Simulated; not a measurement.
# W$_{2}$S$_{4}$F: geometry relaxation (part 1 of 3)

The run: geometry relaxation of W$_{2}$S$_{4}$F (slab, 7 atoms in the cell). Method and program: DFT PBE+D3(BJ), scalar-relativistic, plane waves, PAW, spin-polarised.

The structure derives from an entry of the Crystallography Open Database. The input holds or restrains some coordinates. Forces given for the steps count only the free coordinates. It belongs to a series of runs on one base structure; here: F put at a hollow S-S-S site. Figures and captions count atoms from 1; the log counts them from 0 in places.

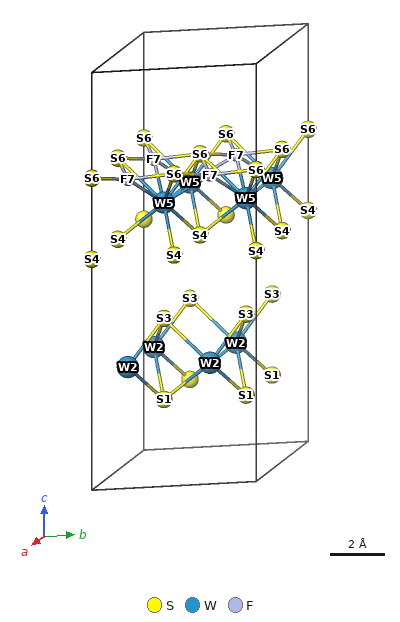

**Figure 1.** The structure as given in the input (ball-and-stick view of the 2 × 2 repeat of the cell, with the vacuum cut short, seen slightly off an axis; atoms are numbered from 1 in the order of the input). An atom can appear more than once, as a periodic image.

**Summary**

```tsv
quantity	value
outcome	converged under the restraints of the input
electrons treated	59
free energy	−25190.5304 eV
work function, top face	9.53 eV
work function, bottom face	5.42 eV
Fermi energy	1.031 eV
gap on the k-point mesh	none (metallic)
net moment of the cell	0.80 μB
integrated absolute moment	0.80 μB
final volume	243.30 Å³
work function (upper face)	9.53 eV
largest force (length of the vector) at the end, held atoms and coordinates included	0.074 eV/Å
hardware	2 threads of Intel Xeon (Granite Rapids), 32 GiB of memory available, shared host
wall time	2 min (CPU time 3.9 min)
peak memory	0.65 GiB
```

Warnings of the run: some starting moments were not kept; the exchange-correlation potential is rough where the density is thin. Spin–orbit coupling is left out, which matters for W.

**Input file**
```yaml
crystal:
  lattice:
    - [3.1572031357, 0.0, 0.0]
    - [-1.5786015678, 2.7342181204, 0.0]
    - [0.0, 0.0, 28.1845726501]
  atoms:
    - { symbol: S, position: [0.3333333333, 0.6666666667, 0.3015834267] }
    - { symbol: W, position: [0.6666666667, 0.3333333333, 0.3574026073] }
    - { symbol: S, position: [0.3333333333, 0.6666666667, 0.4131787546] }
    - { symbol: S, position: [0.0, 0.0, 0.5171418552] }
    - { symbol: W, position: [0.3333333333, 0.6666666667, 0.5729969008] }
    - { symbol: S, position: [0.0, 0.0, 0.6289771281] }
    - { symbol: F, position: [0.6666666667, 0.3333333333, 0.6162041829], spin: 1.0 }
basis:
  ecutwfc: 420
kpoints:
  mp_grid: { grid: [9, 9, 1] }
hamiltonian:
  xc: pbe
  dispersion: d3bj
scf:
  occupations: { method: gaussian, width: 0.05 }
output:
  forces: true
  eigenvalues: true
  populations: true
  write_density: true
  write_potential: true
  elf: true
  volumetric_format: npy
magnetization:
  spin_polarized: true
relax:
  adjacent_minimum: "off"
  f_tol: 0.03
  max_steps: 70
  constraints: [{ sites: [0, 1, 2] }]
efield:
  axis: 3
  dipole_correction: true
  ramp_width: 0.04
```

Command:
```bash
dft run input.yaml --threads 2 --pin off --max-ram 5120MiB --backend cpu --events-out ev --progress --plain --runs-dir out
```

**Log**
```
Engine: dft, x86_64-unknown-linux-gnu
Pseudopotentials: kind: paw
Pseudopotential: S, paw, valence charge 6, recommended cutoff 420 eV (normal), S.paw
Pseudopotential: W, paw, valence charge 14, recommended cutoff 420 eV (normal), W.paw
Pseudopotential: F, paw, valence charge 7, recommended cutoff 420 eV (normal), F.paw
Functional definition: PBE
  parameter kappa = 0.804
  parameter beta = 0.06672455060314922
  exchange = pbe_x(kappa = kappa, mu = beta*pi^2/3)
  correlation = pbe_c(beta = beta)
Crystal: 7 atoms, lattice volume = 243.303 Å³
Basis set: ecut = 420 eV, 4691 PW (Γ), exchange–correlation on 48×48×384 points (8 copies of the dense FFT grid, shifted against one another)
Bands: 37, of which v1, the nominal top of the filled ones, is band 30 counted from 1 (29 counted from 0)
Symmetry: 6 space group operations
k-points: 12 of 81 (time reversal used)
Non-local potential: S, projectors of the file, l = 0: 2, l = 1: 2, l = 2: 2
Non-local potential: W, projectors of the file, l = 0: 3, l = 1: 2, l = 2: 2, l = 3: 1
Non-local potential: F, projectors of the file, l = 0: 2, l = 1: 2, l = 2: 1
PAW form: soft (Blöchl's): semilocal exchange-correlation on the pseudo side does not see the compensation charge
PAW one-centre angular grid: S, 110 points (default); XC on 64 Gauss nodes
PAW one-centre angular grid: W, 590 points (default); XC on 64 Gauss nodes
PAW one-centre angular grid: F, 110 points (default); XC on 64 Gauss nodes
Starting moments: Σ|m| = 1 μB on 1 of 7 sites
Initial wavefunctions: pseudopotential atomic-orbital guess
Functional: x = pbe(κ = 0.804, μ = 0.2195149727645171), c = pbe(β = 0.06672455060314922)
SCF iter   1: F=—  HF=-25183.085903 eV  |F-HF|=—  |Δ(HF+E_count)|=         —  Δρ=2.67e-2 (↑2.26e-2 ↓2.67e-2)  dr2=4.68e0  dr2_m=7.04e-1  M=0.326 μB ∫|m|=0.353 μB  β_m=0.44  ethr=3.10e-3  p=-0.000 e·Å  D=-4.62e-7 V/Å  ΔV_dip=0.00 eV  dr2_dipole=3.49e-1  V_vac-E_F(+/−)=5.80/5.80 eV  ⟨swp⟩=11.8  Hψ=5431  notcnv=0
Mixer restart at iter 1: flushing history
efield: sawtooth ramp at fractional position 0.9453 (placed from the atoms, in the widest stretch of the axis that holds none; the zero of the levels goes with the place), width 0.0400; the density the first Hamiltonian is built on has a dipole p = -0.000 e·Å; the dipole correction subtracts the counter field D = -4.62e-7 V/Å, which shifts the + side's vacuum level by +0.00 eV against the − side's; the planar-averaged density in the ramp window peaks in size at 1.2e-6 e/Å³
preconditioner: auto → LDOS  [metal: Δε(μ)=0.035 eV  Ē_g=9.171 eV  σ=0.050 eV  W_gap=0.35  n_scr=18 (ndim 8)  ℏωp=15.2 eV  f_vac=0.550  D(μ)=6.11/eV (n_scr^D=18)]
spin=Collinear: LDOS preconditioning applied to the charge; magnetization (m = ρ↑ − ρ↓) channel mixes plain (no charge-response kernel on spin).
SCF iter   2: F=—  HF=-25183.276593 eV  |F-HF|=—  |Δ(HF+E_count)|=   1.91e-1  Δρ=1.63e-2 (↑1.63e-2 ↓1.52e-2)  dr2=2.00e0  dr2_m=3.24e-1  M=0.185 μB ∫|m|=0.238 μB  β_m=0.47  ethr=3.10e-3  p=0.005 e·Å  D=3.59e-3 V/Å  ΔV_dip=-0.10 eV  dr2_dipole=2.22e-1  V_vac-E_F(+/−)=5.34/5.44 eV  ⟨swp⟩=2.0  Hψ=1586  notcnv=0  defer=41
density mixer auto → msr1: a metal under ldos (density of states about μ 0.74 of a free-electron gas's, 18 screened modes)
SCF iter   3: F=—  HF=-25183.796004 eV  |F-HF|=—  |Δ(HF+E_count)|=   5.19e-1  Δρ=9.95e-3 (↑9.95e-3 ↓4.94e-3)  dr2=8.68e-1  dr2_m=3.14e-2  M=0.093 μB ∫|m|=0.130 μB  β_m=0.43  ethr=3.10e-3  p=0.011 e·Å  D=7.97e-3 V/Å  ΔV_dip=-0.22 eV  dr2_dipole=6.69e-2  V_vac-E_F(+/−)=4.69/4.92 eV  ⟨swp⟩=2.7  Hψ=1494  notcnv=0  defer=41
SCF iter   4: F=—  HF=-25183.718590 eV  |F-HF|=—  |Δ(HF+E_count)|=   7.74e-2  Δρ=6.34e-3 (↑6.34e-3 ↓3.52e-3)  dr2=3.24e-1  dr2_m=7.40e-3  M=0.100 μB ∫|m|=0.121 μB  β_m=0.42  ethr=1.47e-3  p=0.050 e·Å  D=3.73e-2 V/Å  ΔV_dip=-1.05 eV  dr2_dipole=9.31e-4  V_vac-E_F(+/−)=4.59/5.64 eV  ⟨swp⟩=3.1  Hψ=1441  notcnv=0  defer=44
SCF iter   5: F=—  HF=-25183.683664 eV  |F-HF|=—  |Δ(HF+E_count)|=   3.49e-2  Δρ=3.60e-3 (↑3.60e-3 ↓2.04e-3)  dr2=8.76e-2  dr2_m=2.49e-3  M=0.111 μB ∫|m|=0.122 μB  β_m=0.43  ethr=5.50e-4  p=0.034 e·Å  D=2.50e-2 V/Å  ΔV_dip=-0.70 eV  dr2_dipole=3.01e-3  V_vac-E_F(+/−)=4.57/5.28 eV  ⟨swp⟩=2.7  Hψ=1307  notcnv=0  defer=44
SCF iter   6: F=—  HF=-25183.680236 eV  |F-HF|=—  |Δ(HF+E_count)|=         —  Δρ=2.25e-3 (↑2.25e-3 ↓1.24e-3)  dr2=4.27e-2  dr2_m=1.92e-3  M=0.091 μB ∫|m|=0.097 μB  β_m=0.43  ethr=1.48e-4  p=0.044 e·Å  D=3.26e-2 V/Å  ΔV_dip=-0.92 eV  dr2_dipole=7.25e-3  V_vac-E_F(+/−)=4.55/5.47 eV  ⟨swp⟩=2.6  Hψ=1477  notcnv=0  defer=44
SCF iter   7: F=—  HF=-25183.680826 eV  |F-HF|=—  |Δ(HF+E_count)|=   5.90e-4  Δρ=1.20e-3 (↑1.20e-3 ↓7.74e-4)  dr2=6.69e-3  dr2_m=8.68e-4  M=0.084 μB ∫|m|=0.089 μB  β_m=0.66  ethr=7.23e-5  p=0.039 e·Å  D=2.89e-2 V/Å  ΔV_dip=-0.81 eV  dr2_dipole=6.12e-4  V_vac-E_F(+/−)=4.54/5.36 eV  ⟨swp⟩=2.0  Hψ=1223  notcnv=0  defer=44
SCF iter   8: F=—  HF=-25183.684014 eV  |F-HF|=—  |Δ(HF+E_count)|=   3.19e-3  Δρ=4.37e-4 (↑3.93e-4 ↓4.37e-4)  dr2=1.81e-3  dr2_m=1.70e-4  M=0.070 μB ∫|m|=0.072 μB  β_m=0.75  ethr=1.13e-5  p=0.039 e·Å  D=2.89e-2 V/Å  ΔV_dip=-0.82 eV  dr2_dipole=3.68e-4  V_vac-E_F(+/−)=4.53/5.35 eV  ⟨swp⟩=2.0  Hψ=1534  notcnv=0  defer=44
SCF iter   9: F=—  HF=-25183.684706 eV  |F-HF|=—  |Δ(HF+E_count)|=   6.92e-4  Δρ=2.04e-4 (↑1.65e-4 ↓2.04e-4)  dr2=8.44e-4  dr2_m=4.60e-5  M=0.054 μB ∫|m|=0.057 μB  β_m=0.69  ethr=3.07e-6  p=0.038 e·Å  D=2.81e-2 V/Å  ΔV_dip=-0.79 eV  dr2_dipole=6.35e-5  V_vac-E_F(+/−)=4.52/5.32 eV  ⟨swp⟩=2.1  Hψ=1338  notcnv=0  defer=44
SCF iter  10: F=—  HF=-25183.684686 eV  |F-HF|=—  |Δ(HF+E_count)|=   1.98e-5  Δρ=1.15e-4 (↑1.00e-4 ↓1.15e-4)  dr2=4.32e-5  dr2_m=2.27e-5  M=0.044 μB ∫|m|=0.046 μB  β_m=0.84  ethr=1.43e-6  p=0.038 e·Å  D=2.86e-2 V/Å  ΔV_dip=-0.81 eV  dr2_dipole=5.65e-7  V_vac-E_F(+/−)=4.53/5.33 eV  ⟨swp⟩=2.0  Hψ=993  notcnv=0  defer=44
SCF iter  11: F=—  HF=-25183.684724 eV  |F-HF|=—  |Δ(HF+E_count)|=   3.84e-5  Δρ=7.83e-5 (↑7.18e-5 ↓7.83e-5)  dr2=2.32e-5  dr2_m=1.09e-5  M=0.032 μB ∫|m|=0.034 μB  β_m=0.79  ethr=7.32e-8  p=0.039 e·Å  D=2.87e-2 V/Å  ΔV_dip=-0.81 eV  dr2_dipole=9.83e-7  V_vac-E_F(+/−)=4.53/5.33 eV  ⟨swp⟩=3.0  Hψ=1880  notcnv=0  defer=44
SCF iter  12: F=—  HF=-25183.684741 eV  |F-HF|=—  |Δ(HF+E_count)|=   1.64e-5  Δρ=4.93e-5 (↑4.76e-5 ↓4.93e-5)  dr2=1.62e-5  dr2_m=4.02e-6  M=0.021 μB ∫|m|=0.022 μB  β_m=0.84  ethr=3.93e-8  p=0.039 e·Å  D=2.86e-2 V/Å  ΔV_dip=-0.81 eV  dr2_dipole=2.43e-7  V_vac-E_F(+/−)=4.52/5.33 eV  ⟨swp⟩=2.4  Hψ=1734  notcnv=0  defer=44
SCF iter  13: F=—  HF=-25183.684744 eV  |F-HF|=—  |Δ(HF+E_count)|=   3.15e-6  Δρ=3.97e-5 (↑3.97e-5 ↓3.82e-5)  dr2=1.33e-5  dr2_m=2.44e-6  M=0.016 μB ∫|m|=0.017 μB  β_m=0.86  ethr=2.74e-8  p=0.039 e·Å  D=2.87e-2 V/Å  ΔV_dip=-0.81 eV  dr2_dipole=1.68e-7  V_vac-E_F(+/−)=4.53/5.34 eV  ⟨swp⟩=2.0  Hψ=1349  notcnv=0  defer=44
SCF iter  14: F=—  HF=-25183.684757 eV  |F-HF|=—  |Δ(HF+E_count)|=   1.32e-5  Δρ=3.93e-5 (↑3.83e-5 ↓3.93e-5)  dr2=5.28e-5  dr2_m=8.14e-7  M=0.009 μB ∫|m|=0.010 μB  β_m=0.42  ethr=2.26e-8  p=0.038 e·Å  D=2.85e-2 V/Å  ΔV_dip=-0.80 eV  dr2_dipole=7.52e-6  V_vac-E_F(+/−)=4.52/5.33 eV  ⟨swp⟩=3.2  Hψ=1720  notcnv=0  defer=44  recentre
SCF iter  15: F=—  HF=-25183.684751 eV  |F-HF|=—  |Δ(HF+E_count)|=   6.47e-6  Δρ=1.86e-5 (↑1.76e-5 ↓1.86e-5)  dr2=1.54e-6  dr2_m=6.04e-7  M=0.008 μB ∫|m|=0.008 μB  β_m=0.51  ethr=2.26e-8  p=0.039 e·Å  D=2.87e-2 V/Å  ΔV_dip=-0.81 eV  dr2_dipole=5.73e-9  V_vac-E_F(+/−)=4.52/5.33 eV  ⟨swp⟩=2.6  Hψ=1389  notcnv=0  defer=44
SCF iter  16: F=—  HF=-25183.684753 eV  |F-HF|=—  |Δ(HF+E_count)|=   2.73e-6  Δρ=4.29e-6 (↑3.49e-6 ↓4.29e-6)  dr2=1.36e-7  dr2_m=1.92e-8  M=0.001 μB ∫|m|=0.001 μB  β_m=0.57  ethr=2.60e-9  p=0.039 e·Å  D=2.87e-2 V/Å  ΔV_dip=-0.81 eV  dr2_dipole=3.99e-9  V_vac-E_F(+/−)=4.53/5.33 eV  ⟨swp⟩=3.0  Hψ=1956  notcnv=0  defer=44
SCF iter  17: F=-25183.684754 eV  HF=-25183.684754 eV  |F-HF|=3.79e-8  |Δ(HF+E_count)|=   1.09e-7  Δρ=1.39e-6 (↑1.29e-6 ↓1.39e-6)  dr2=1.85e-8  dr2_m=1.28e-9  M=-0.000 μB ∫|m|=0.000 μB  ethr=2.30e-10  p=0.039 e·Å  D=2.87e-2 V/Å  ΔV_dip=-0.81 eV  dr2_dipole=8.82e-10  V_vac-E_F(+/−)=4.53/5.33 eV  ⟨swp⟩=18.8  Hψ=8702  notcnv=0
WARN: the starting moments were not kept: the SCF closed with an absolute magnetisation of 3.6e-4 μB, where they sum to 1 μB in size (1 site). That is at most 0.1 of that sum. Measured as dr2_m measures the in/out step, that magnetisation stands 3.4e-8 eV from none, at or under the dr2_threshold of 2.3e-5 eV: it is no larger than a step whose dr2_m would equal this threshold. The system may hold no moment; this SCF shows only that its start led to no more than that. To try another start: raise the starting moments (crystal.atoms[].spin, magnetization.per_species, magnetization.initial_magnetization, or on a non-collinear deck that types none of these the spinor_matrix: blocks that start its atoms; where the total moment is fixed, keep their sum and leave initial_magnetization as it is; typed ones take the place of any that the run laid by itself, positive ones on a crystal's lanthanoids without a Hubbard term where scf.initial_density.shell_occupations: [] is typed) or, if the notice of its spin-set hold's release reads "site moments contracting" or "site moments show no strong build", lengthen the hold (scf.mixing.spin_hold: { on: { confirm: 4 } }). Each may lead to a state that holds a moment. A second SCF, from the converged charge density, with the starting moments and any scf.initial_density.shell_occupations laid on it anew, would have followed, and was not run: the deck does not ask for one (magnetization.retry_lost_moments is false, the default). To let it run, set magnetization.retry_lost_moments: true and run the deck again, where that key's refused combinations let it; where memory then withholds it, that run's warning says so.
SCF 1 converged in 17 iterations: F = -25183.684754 eV  dr2 = 1.85e-8
  greatest PAW one-centre occupation: 1.000 electrons in one spin orbital (limit 2), on the W atom at site 1 (counted from 0), in its partial waves of l = 0
relax step   1: F+E_penalty+E_count = -25183.68475356 eV  Δ(F+E_penalty+E_count) = +0.000e0 eV  max|allowed force component| = 4.266e0 eV/Å  Δτ_max = 0.0000 Å  (17 SCF iters, dr2 threshold 2.25e-5 eV, accepted)
Initial density: handed on by an earlier stage of this run
Starting moments: Σ|m| = 1 μB on 1 of 7 sites; this step starts from the density that it was given
Initial wavefunctions: those handed on with the density
iter 1 solved again at ethr=7.30e-4 eV; its pass at ethr=3.10e-3 eV (dr2=4.31e-1 eV) is discarded
```
